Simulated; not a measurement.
# GeAs+ (singlet): PBE, BLYP, r2SCAN, B97M-V, PBE0, B3LYP, wB97M-V, B2PLYP over vertical gaps between states, def2-QZVPP

How well do these functionals follow the top wave-function level for GeAs+ (singlet) over vertical gaps between states?

Method: def2-QZVPP, all electrons in the functionals, frozen cores in the correlation of double hybrids and RPA; program: unnamed code, Gaussian basis.

The runs, in order: PBE, BLYP, r2SCAN, B97M-V, PBE0, B3LYP, wB97M-V, B2PLYP, at charge 1, singlet; charge 1, triplet.

4 further runs of the same task are left out: 4 set aside as unsound or not needed.

### Step 1. The geometry

The geometry is a PBE0/def2-TZVP stationary point (not a proven minimum). No spin-orbit coupling is included. The filled d shell of Ge, As may be among the frozen orbitals whatever the setting's name suggests; the logs give the count.

2 atoms, charge 1, spin multiplicity 1.

Atoms are counted from 1 here; the program's logs count them from 0.

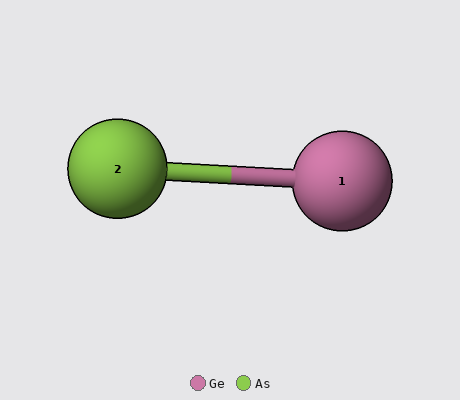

The structure; germanium pink, arsenic green; atoms are numbered from 1 in the order of the file.

Geometry (Å):

```xyz
2
charge 1, multiplicity 1
Ge    0.0000    0.0000    0.0000
As    0.0000    0.0000    2.4161
```

No dispersion term is added; B97M-V, wB97M-V hold VV10 nonlocal correlation. B3LYP takes the VWN-RPA correlation.

The geometry shown and the zero of energy belong to the point charge 1, singlet. The yardstick, RCCSD(T), and other wave-function levels (R restricted, U unrestricted, valence and pair active spaces) come from earlier runs.

### Step 2. PBE, charge 1, singlet

in.yaml reads:

```yaml
crystal:
  periodic: [false, false, false]
  atoms:
    - {symbol: Ge, position_ang: [0.000000, 0.000000, 0.000000]}
    - {symbol: As, position_ang: [0.000000, 0.000000, 2.416100]}
basis:
  gaussian: {orbitals: "def2-QZVPP.json"}
total_charge: 1
magnetization: {spin_polarized: true, initial_magnetization: 0}
hamiltonian: {xc: {name: PBE}}
output: {orbitals: {seedname: orbitals}}
```

Command:

```sh
> dft run in.yaml --threads 1 --pin off --events-out ev --progress --plain --max-ram 2393MiB
```

What it wrote:

```text
Functional definition: PBE
  name "PBE"
  cite "Perdew, Burke & Ernzerhof, Phys. Rev. Lett. 77, 3865 (1996) doi:10.1103/PhysRevLett.77.3865"
  parent pbe
  parameter kappa = 0.804
  parameter beta = 0.06672455060314922
  exchange = pbe_x(kappa = kappa, mu = beta*pi^2/3)
  correlation = pbe_c(beta = beta)
988 factors; their error is unknown
mean field evaluation 1: about -117332.3721 eV, gradient 1.8e1 eV
mean field evaluation 2: about -117320.7159 eV, gradient 4.2e1 eV
mean field evaluation 4: about -117334.0322 eV, gradient 6.9e0 eV
mean field evaluation 8: about -117334.2291 eV, gradient 4.3e0 eV
mean field evaluation 16: about -117334.2890 eV, gradient 2.0e-5 eV
mean field evaluation 32: about -117334.6021 eV, gradient 9.9e-1 eV
mean field evaluation 64: about -117334.4964 eV, gradient 8.6e-5 eV
mean field evaluation 96: about -117334.6130 eV, gradient 1.3e-1 eV
mean field -117335.03613498 eV, -4311.9830454165 hartree, gradient 4.7e-6 eV, S^2 1.005093; 12 other end points of the search recorded, 0 dependent functions left out
reference -117335.03617004 eV, -4311.9830467049 hartree; 32, 32 occupied and 146, 146 virtual orbitals, 988 factors
Total energy: -117335.03617004 eV, -4311.9830467049 hartree
```

Wall time 41 s (1 thread of Arm Neoverse V1, shared host); peak memory 0.41 GiB.

From the report: ⟨S²⟩ of the determinant 1.005 (pure singlet: 0.00). The determinant is far from a pure spin state, so its energy mixes those of several spin states (harmless only where they are near-degenerate, as at dissociation).

### Step 3. PBE, charge 1, triplet

Edit in.yaml of step 2 so:

```diff
@@ -8,3 +8,3 @@
 total_charge: 1
-magnetization: {spin_polarized: true, initial_magnetization: 0}
+magnetization: {spin_polarized: true, initial_magnetization: 2}
 hamiltonian: {xc: {name: PBE}}
```

The command is unchanged.

What it wrote:

```text
Functional definition: PBE
  name "PBE"
  cite "Perdew, Burke & Ernzerhof, Phys. Rev. Lett. 77, 3865 (1996) doi:10.1103/PhysRevLett.77.3865"
  parent pbe
  parameter kappa = 0.804
  parameter beta = 0.06672455060314922
  exchange = pbe_x(kappa = kappa, mu = beta*pi^2/3)
  correlation = pbe_c(beta = beta)
988 factors; their error is unknown
mean field evaluation 1: about -117333.5163 eV, gradient 1.8e1 eV
mean field evaluation 2: about -117315.8415 eV, gradient 4.8e1 eV
mean field evaluation 4: about -117335.1683 eV, gradient 4.7e0 eV
mean field evaluation 8: about -117335.2779 eV, gradient 1.4e-1 eV
mean field evaluation 16: about -117335.2780 eV, gradient 2.0e-5 eV
mean field evaluation 32: about -117334.7794 eV, gradient 6.8e-1 eV
mean field -117335.27796571 eV, -4311.9919325320 hartree, gradient 2.0e-5 eV, S^2 2.003807; 5 other end points of the search recorded, 0 dependent functions left out
reference -117335.27800261 eV, -4311.9919338878 hartree; 33, 31 occupied and 145, 147 virtual orbitals, 988 factors
Total energy: -117335.27800261 eV, -4311.9919338878 hartree
```

It took 16 s on 1 thread of Arm Neoverse V1, shared host; peak memory 0.37 GiB.

From the report: ⟨S²⟩ of the determinant 2.004 (pure triplet: 2.00).

From charge 1, singlet: -0.242 eV.

### Step 4. BLYP, charge 1, singlet

Edit in.yaml of step 3 so:

```diff
@@ -8,4 +8,3 @@
 total_charge: 1
-magnetization: {spin_polarized: true, initial_magnetization: 2}
-hamiltonian: {xc: {name: PBE}}
-output: {orbitals: {seedname: orbitals}}
+magnetization: {spin_polarized: true, initial_magnetization: 0}
+hamiltonian: {xc: {name: BLYP}}
```

Launched as before.

What it wrote (excerpt; [...] marks lines left out):

```text
Functional definition: BLYP
  name "BLYP"
  cite "Becke, Phys. Rev. A 38, 3098 (1988) doi:10.1103/PhysRevA.38.3098"
  cite "Lee, Yang & Parr, Phys. Rev. B 37, 785 (1988) doi:10.1103/PhysRevB.37.785"
[...]
988 factors; their error is unknown
[...]
mean field -117356.16878340 eV, -4312.7596559217 hartree, gradient 6.0e-6 eV, S^2 1.003472; 15 other end points of the search recorded, 0 dependent functions left out
reference -117356.16904073 eV, -4312.7596653786 hartree; 32, 32 occupied and 146, 146 virtual orbitals, 988 factors
Total energy: -117356.16904073 eV, -4312.7596653786 hartree
```

It took 62 s on 1 thread of Arm Neoverse V1, shared host; peak memory 0.41 GiB.

From the report: ⟨S²⟩ of the determinant 1.003 (pure singlet: 0.00). The determinant is far from a pure spin state, so its energy mixes those of several spin states (harmless only where they are near-degenerate, as at dissociation).

### Step 5. BLYP, charge 1, triplet

Edit in.yaml of step 4 so:

```diff
@@ -8,3 +8,3 @@
 total_charge: 1
-magnetization: {spin_polarized: true, initial_magnetization: 0}
+magnetization: {spin_polarized: true, initial_magnetization: 2}
 hamiltonian: {xc: {name: BLYP}}
```

The command is unchanged.

What it wrote:

```text
Functional definition: BLYP
  name "BLYP"
  cite "Becke, Phys. Rev. A 38, 3098 (1988) doi:10.1103/PhysRevA.38.3098"
  cite "Lee, Yang & Parr, Phys. Rev. B 37, 785 (1988) doi:10.1103/PhysRevB.37.785"
  parameter beta = 0.0042
  parameter a = 0.04918
  parameter b = 0.132
  parameter c = 0.2533
  parameter d = 0.349
  exchange = b88_x(beta = beta)
  correlation = lyp_c(a = a, b = b, c = c, d = d)
988 factors; their error is unknown
mean field evaluation 1: about -117354.3675 eV, gradient 1.9e1 eV
mean field evaluation 2: about -117334.0639 eV, gradient 5.1e1 eV
mean field evaluation 4: about -117356.1843 eV, gradient 5.4e0 eV
mean field evaluation 8: about -117356.3436 eV, gradient 1.4e-1 eV
mean field evaluation 16: about -117356.3436 eV, gradient 5.1e-5 eV
mean field evaluation 32: about -117355.8217 eV, gradient 1.1e-2 eV
mean field -117356.34362838 eV, -4312.7660813563 hartree, gradient 8.0e-6 eV, S^2 2.002414; 5 other end points of the search recorded, 0 dependent functions left out
reference -117356.34388712 eV, -4312.7660908648 hartree; 33, 31 occupied and 145, 147 virtual orbitals, 988 factors
Total energy: -117356.34388712 eV, -4312.7660908648 hartree
```

Run time: 17 s. Hardware: 1 thread of Arm Neoverse V1, shared host; peak memory 0.36 GiB.

From the report: ⟨S²⟩ of the determinant 2.002 (pure triplet: 2.00).

From charge 1, singlet: -0.175 eV.

### Step 6. r2SCAN, charge 1, singlet

Edit in.yaml of step 5 so:

```diff
@@ -8,3 +8,3 @@
 total_charge: 1
-magnetization: {spin_polarized: true, initial_magnetization: 2}
-hamiltonian: {xc: {name: BLYP}}
+magnetization: {spin_polarized: true, initial_magnetization: 0}
+hamiltonian: {xc: {name: r2SCAN}}
```

Launched as before.

What it wrote (excerpt; [...] marks lines left out):

```text
Functional definition: r2SCAN
  name "r2SCAN"
  cite "Furness, Kaplan, Ning, Perdew & Sun, J. Phys. Chem. Lett. 11, 8208 (2020) doi:10.1021/acs.jpclett.0c02405"
  cite "Furness, Kaplan, Ning, Perdew & Sun, J. Phys. Chem. Lett. 11, 9248 (2020) doi:10.1021/acs.jpclett.0c03077"
  parent r2scan
[...]
988 factors; their error is unknown
[...]
mean field -117351.77499600 eV, -4312.5981872128 hartree, gradient 2.3e-6 eV, S^2 1.011812; 12 other end points of the search recorded, 0 dependent functions left out
reference -117351.77501136 eV, -4312.5981877773 hartree; 32, 32 occupied and 146, 146 virtual orbitals, 988 factors
Total energy: -117351.77501136 eV, -4312.5981877773 hartree
```

Run time: 1.8 min. Hardware: 1 thread of Arm Neoverse V1, shared host; peak memory 0.49 GiB.

From the report: ⟨S²⟩ of the determinant 1.012 (pure singlet: 0.00). The determinant is far from a pure spin state, so its energy mixes those of several spin states (harmless only where they are near-degenerate, as at dissociation).

### Step 7. r2SCAN, charge 1, triplet

Edit in.yaml of step 6 so:

```diff
@@ -8,3 +8,3 @@
 total_charge: 1
-magnetization: {spin_polarized: true, initial_magnetization: 0}
+magnetization: {spin_polarized: true, initial_magnetization: 2}
 hamiltonian: {xc: {name: r2SCAN}}
```

The command is unchanged.

What it wrote (excerpt; [...] marks lines left out):

```text
Functional definition: r2SCAN
  name "r2SCAN"
  cite "Furness, Kaplan, Ning, Perdew & Sun, J. Phys. Chem. Lett. 11, 8208 (2020) doi:10.1021/acs.jpclett.0c02405"
  cite "Furness, Kaplan, Ning, Perdew & Sun, J. Phys. Chem. Lett. 11, 9248 (2020) doi:10.1021/acs.jpclett.0c03077"
  parent r2scan
[...]
988 factors; their error is unknown
[...]
mean field -117351.96248515 eV, -4312.6050773122 hartree, gradient 2.3e-5 eV, S^2 2.007524; 4 other end points of the search recorded, 0 dependent functions left out
reference -117351.96250064 eV, -4312.6050778813 hartree; 33, 31 occupied and 145, 147 virtual orbitals, 988 factors
Total energy: -117351.96250064 eV, -4312.6050778813 hartree
```

Wall time 33 s (1 thread of Arm Neoverse V1, shared host); peak memory 0.41 GiB.

From the report: ⟨S²⟩ of the determinant 2.008 (pure triplet: 2.00).

From charge 1, singlet: -0.187 eV.

### Step 8. B97M-V, charge 1, singlet

Edit in.yaml of step 7 so:

```diff
@@ -8,3 +8,3 @@
 total_charge: 1
-magnetization: {spin_polarized: true, initial_magnetization: 2}
-hamiltonian: {xc: {name: r2SCAN}}
+magnetization: {spin_polarized: true, initial_magnetization: 0}
+hamiltonian: {xc: {name: B97M-V}}
```

The command is unchanged.

What it wrote (excerpt; [...] marks lines left out):

```text
Functional definition: B97M-V
  name "B97M-V"
  cite "Mardirossian & Head-Gordon, J. Chem. Phys. 142, 074111 (2015) doi:10.1063/1.4907719"
  cite "Becke, J. Chem. Phys. 107, 8554 (1997) doi:10.1063/1.475007"
  cite "Vydrov & Van Voorhis, J. Chem. Phys. 133, 244103 (2010) doi:10.1063/1.3521275"
  # Of w^i u^j: cxij and so on, Table III.
[...]
  gx(w, u) = cx00 + cx01*u + cx02*u^2 + (cx10 + cx11*u)*w
  gss(w, u) = css00 + css02*u^2 + css10*w + (css32*w^3 + css42*w^4)*u^2
  gos(w, u) = cos00 + cos01*u + cos03*u^3 + cos10*w + cos32*w^3*u^2
[...]
      + integral(e_c_pw_mod_opposite_spin*gos(b97_w_opposite, b97_u_opposite)) + vv10(b, c)
988 factors; their error is unknown
[...]
mean field -117330.27460725 eV, -4311.8080624999 hartree, gradient 1.5e-5 eV, S^2 1.007310; 12 other end points of the search recorded, 0 dependent functions left out
reference -117330.27465721 eV, -4311.8080643359 hartree; 32, 32 occupied and 146, 146 virtual orbitals, 988 factors
Total energy: -117330.27465721 eV, -4311.8080643359 hartree
```

Wall time 2.7 min (1 thread of Arm Neoverse V1, shared host); peak memory 0.53 GiB.

From the report: ⟨S²⟩ of the determinant 1.007 (pure singlet: 0.00). The determinant is far from a pure spin state, so its energy mixes those of several spin states (harmless only where they are near-degenerate, as at dissociation).

### Step 9. B97M-V, charge 1, triplet

Edit in.yaml of step 8 so:

```diff
@@ -8,3 +8,3 @@
 total_charge: 1
-magnetization: {spin_polarized: true, initial_magnetization: 0}
+magnetization: {spin_polarized: true, initial_magnetization: 2}
 hamiltonian: {xc: {name: B97M-V}}
```

Same command.

What it wrote (excerpt; [...] marks lines left out):

```text
Functional definition: B97M-V
  name "B97M-V"
  cite "Mardirossian & Head-Gordon, J. Chem. Phys. 142, 074111 (2015) doi:10.1063/1.4907719"
  cite "Becke, J. Chem. Phys. 107, 8554 (1997) doi:10.1063/1.475007"
  cite "Vydrov & Van Voorhis, J. Chem. Phys. 133, 244103 (2010) doi:10.1063/1.3521275"
  # Of w^i u^j: cxij and so on, Table III.
[...]
  gx(w, u) = cx00 + cx01*u + cx02*u^2 + (cx10 + cx11*u)*w
  gss(w, u) = css00 + css02*u^2 + css10*w + (css32*w^3 + css42*w^4)*u^2
  gos(w, u) = cos00 + cos01*u + cos03*u^3 + cos10*w + cos32*w^3*u^2
[...]
      + integral(e_c_pw_mod_opposite_spin*gos(b97_w_opposite, b97_u_opposite)) + vv10(b, c)
988 factors; their error is unknown
[...]
mean field -117330.53488081 eV, -4311.8176273767 hartree, gradient 2.9e-5 eV, S^2 2.005935; 4 other end points of the search recorded, 0 dependent functions left out
reference -117330.53493295 eV, -4311.8176292928 hartree; 33, 31 occupied and 145, 147 virtual orbitals, 988 factors
Total energy: -117330.53493295 eV, -4311.8176292928 hartree
```

Run time: 46 s. Hardware: 1 thread of Arm Neoverse V1, shared host; peak memory 0.47 GiB.

From the report: ⟨S²⟩ of the determinant 2.006 (pure triplet: 2.00).

From charge 1, singlet: -0.260 eV.

### Step 10. PBE0, charge 1, singlet

Edit in.yaml of step 9 so:

```diff
@@ -8,3 +8,4 @@
 total_charge: 1
-magnetization: {spin_polarized: true, initial_magnetization: 2}
-hamiltonian: {xc: {name: B97M-V}}
+magnetization: {spin_polarized: true, initial_magnetization: 0}
+hamiltonian: {xc: {name: PBE0}}
+output: {orbitals: {seedname: orbitals}}
```

Launched as before.

What it wrote (excerpt; [...] marks lines left out):

```text
Functional definition: PBE0
  name "PBE0"
  cite "Adamo & Barone, J. Chem. Phys. 110, 6158 (1999) doi:10.1063/1.478522"
  cite "Perdew, Burke & Ernzerhof, Phys. Rev. Lett. 77, 3865 (1996) doi:10.1103/PhysRevLett.77.3865"
  parent pbe
[...]
1104 factors; their error is unknown
[...]
mean field -117337.86533994 eV, -4312.0870167811 hartree, gradient 8.3e-6 eV, S^2 1.007312; 10 other end points of the search recorded, 0 dependent functions left out
reference -117337.86536625 eV, -4312.0870177478 hartree; 32, 32 occupied and 146, 146 virtual orbitals, 1104 factors
Total energy: -117337.86536625 eV, -4312.0870177478 hartree
```

Run time: 1.8 min. Hardware: 1 thread of Arm Neoverse V1, shared host; peak memory 0.7 GiB.

From the report: ⟨S²⟩ of the determinant 1.007 (pure singlet: 0.00). The determinant is far from a pure spin state, so its energy mixes those of several spin states (harmless only where they are near-degenerate, as at dissociation).

### Step 11. PBE0, charge 1, triplet

Edit in.yaml of step 10 so:

```diff
@@ -8,3 +8,3 @@
 total_charge: 1
-magnetization: {spin_polarized: true, initial_magnetization: 0}
+magnetization: {spin_polarized: true, initial_magnetization: 2}
 hamiltonian: {xc: {name: PBE0}}
```

The command is unchanged.

What it wrote:

```text
Functional definition: PBE0
  name "PBE0"
  cite "Adamo & Barone, J. Chem. Phys. 110, 6158 (1999) doi:10.1063/1.478522"
  cite "Perdew, Burke & Ernzerhof, Phys. Rev. Lett. 77, 3865 (1996) doi:10.1103/PhysRevLett.77.3865"
  parent pbe
  parameter a = 0.25
  parameter kappa = 0.804
  parameter beta = 0.06672455060314922
  exchange = (1 - a)*pbe_x(kappa = kappa, mu = beta*pi^2/3) + a*exact_x
  correlation = pbe_c(beta = beta)
1104 factors; their error is unknown
mean field evaluation 1: about -117336.6274 eV, gradient 1.4e1 eV
mean field evaluation 2: about -117334.7433 eV, gradient 2.3e1 eV
mean field evaluation 4: about -117337.8399 eV, gradient 1.4e0 eV
mean field evaluation 8: about -117338.1242 eV, gradient 3.1e-1 eV
mean field evaluation 16: about -117338.1242 eV, gradient 5.1e-5 eV
mean field -117338.12421456 eV, -4312.0965302477 hartree, gradient 1.8e-5 eV, S^2 2.005168; 1 other end points of the search recorded, 0 dependent functions left out
reference -117338.12424225 eV, -4312.0965312656 hartree; 33, 31 occupied and 145, 147 virtual orbitals, 1104 factors
Total energy: -117338.12424225 eV, -4312.0965312656 hartree
```

It took 16 s on 1 thread of Arm Neoverse V1, shared host; peak memory 0.5 GiB.

From the report: ⟨S²⟩ of the determinant 2.005 (pure triplet: 2.00).

From charge 1, singlet: -0.259 eV.

### Step 12. B3LYP, charge 1, singlet

Edit in.yaml of step 11 so:

```diff
@@ -8,4 +8,3 @@
 total_charge: 1
-magnetization: {spin_polarized: true, initial_magnetization: 2}
-hamiltonian: {xc: {name: PBE0}}
-output: {orbitals: {seedname: orbitals}}
+magnetization: {spin_polarized: true, initial_magnetization: 0}
+hamiltonian: {xc: {name: B3LYP}}
```

The command is unchanged.

What it wrote (excerpt; [...] marks lines left out):

```text
Functional definition: B3LYP
  name "B3LYP"
  cite "Stephens, Devlin, Chabalowski & Frisch, J. Phys. Chem. 98, 11623 (1994) doi:10.1021/j100096a001"
  cite "Becke, Phys. Rev. A 38, 3098 (1988) doi:10.1103/PhysRevA.38.3098"
  cite "Lee, Yang & Parr, Phys. Rev. B 37, 785 (1988) doi:10.1103/PhysRevB.37.785"
  cite "Vosko, Wilk & Nusair, Can. J. Phys. 58, 1200 (1980) doi:10.1139/p80-159"
[...]
1077 factors; their error is unknown
[...]
mean field -117354.98194513 eV, -4312.7160404198 hartree, gradient 6.4e-6 eV, S^2 1.004686; 10 other end points of the search recorded, 0 dependent functions left out
reference -117354.98213816 eV, -4312.7160475136 hartree; 32, 32 occupied and 146, 146 virtual orbitals, 1077 factors
Total energy: -117354.98213816 eV, -4312.7160475136 hartree
```

It took 1.7 min on 1 thread of Arm Neoverse V1, shared host; peak memory 0.7 GiB.

From the report: ⟨S²⟩ of the determinant 1.005 (pure singlet: 0.00). The determinant is far from a pure spin state, so its energy mixes those of several spin states (harmless only where they are near-degenerate, as at dissociation).

### Step 13. B3LYP, charge 1, triplet

Edit in.yaml of step 12 so:

```diff
@@ -8,3 +8,3 @@
 total_charge: 1
-magnetization: {spin_polarized: true, initial_magnetization: 0}
+magnetization: {spin_polarized: true, initial_magnetization: 2}
 hamiltonian: {xc: {name: B3LYP}}
```

The command is unchanged.

What it wrote (excerpt; [...] marks lines left out):

```text
Functional definition: B3LYP
  name "B3LYP"
  cite "Stephens, Devlin, Chabalowski & Frisch, J. Phys. Chem. 98, 11623 (1994) doi:10.1021/j100096a001"
  cite "Becke, Phys. Rev. A 38, 3098 (1988) doi:10.1103/PhysRevA.38.3098"
  cite "Lee, Yang & Parr, Phys. Rev. B 37, 785 (1988) doi:10.1103/PhysRevB.37.785"
  cite "Vosko, Wilk & Nusair, Can. J. Phys. 58, 1200 (1980) doi:10.1139/p80-159"
[...]
1077 factors; their error is unknown
[...]
mean field -117355.17602979 eV, -4312.7231728993 hartree, gradient 2.3e-5 eV, S^2 2.003144; 1 other end points of the search recorded, 0 dependent functions left out
reference -117355.17622362 eV, -4312.7231800226 hartree; 33, 31 occupied and 145, 147 virtual orbitals, 1077 factors
Total energy: -117355.17622362 eV, -4312.7231800226 hartree
```

Wall time 16 s (1 thread of Arm Neoverse V1, shared host); peak memory 0.49 GiB.

From the report: ⟨S²⟩ of the determinant 2.003 (pure triplet: 2.00).

From charge 1, singlet: -0.194 eV.

### Step 14. wB97M-V, charge 1, singlet

Edit in.yaml of step 13 so:

```diff
@@ -8,3 +8,4 @@
 total_charge: 1
-magnetization: {spin_polarized: true, initial_magnetization: 2}
-hamiltonian: {xc: {name: B3LYP}}
+magnetization: {spin_polarized: true, initial_magnetization: 0}
+hamiltonian: {xc: {name: wB97M-V}}
+output: {orbitals: {seedname: orbitals}}
```

Same command.

What it wrote (excerpt; [...] marks lines left out):

```text
Functional definition: wB97M-V
  name "wB97M-V"
  cite "Mardirossian & Head-Gordon, J. Chem. Phys. 144, 214110 (2016) doi:10.1063/1.4952647"
  cite "Becke, J. Chem. Phys. 107, 8554 (1997) doi:10.1063/1.475007"
  cite "Vydrov & Van Voorhis, J. Chem. Phys. 133, 244103 (2010) doi:10.1063/1.3521275"
  # Of w^i u^j: cxij and so on, Table III.
[...]
  gx(w, u) = 1 - cx + cx01*u + cx10*w
  gss(w, u) = css00 + css04*u^4 + css10*w + css20*w^2 + css43*w^4*u^3
  gos(w, u) = cos00 + cos10*w + (cos20 + cos21*u)*w^2 + (cos60 + cos61*u)*w^6
[...]
      + integral(e_c_pw_mod_opposite_spin*gos(b97_w_opposite, b97_u_opposite)) + vv10(b, c)
1055 factors; their error is unknown
158 factors; integrals over basis functions are off by at most 9.6e-5 eV
[...]
mean field -117345.93143412 eV, -4312.3834402749 hartree, gradient 2.1e-5 eV, S^2 1.003908; 8 other end points of the search recorded, 0 dependent functions left out
reference -117345.93147214 eV, -4312.3834416719 hartree; 32, 32 occupied and 146, 146 virtual orbitals, 1055 factors
Total energy: -117345.93147214 eV, -4312.3834416719 hartree
```

It took 3.1 min on 1 thread of Arm Neoverse V1, shared host; peak memory 0.96 GiB.

From the report: ⟨S²⟩ of the determinant 1.004 (pure singlet: 0.00). The determinant is far from a pure spin state, so its energy mixes those of several spin states (harmless only where they are near-degenerate, as at dissociation).

[end of part 1 of 2]
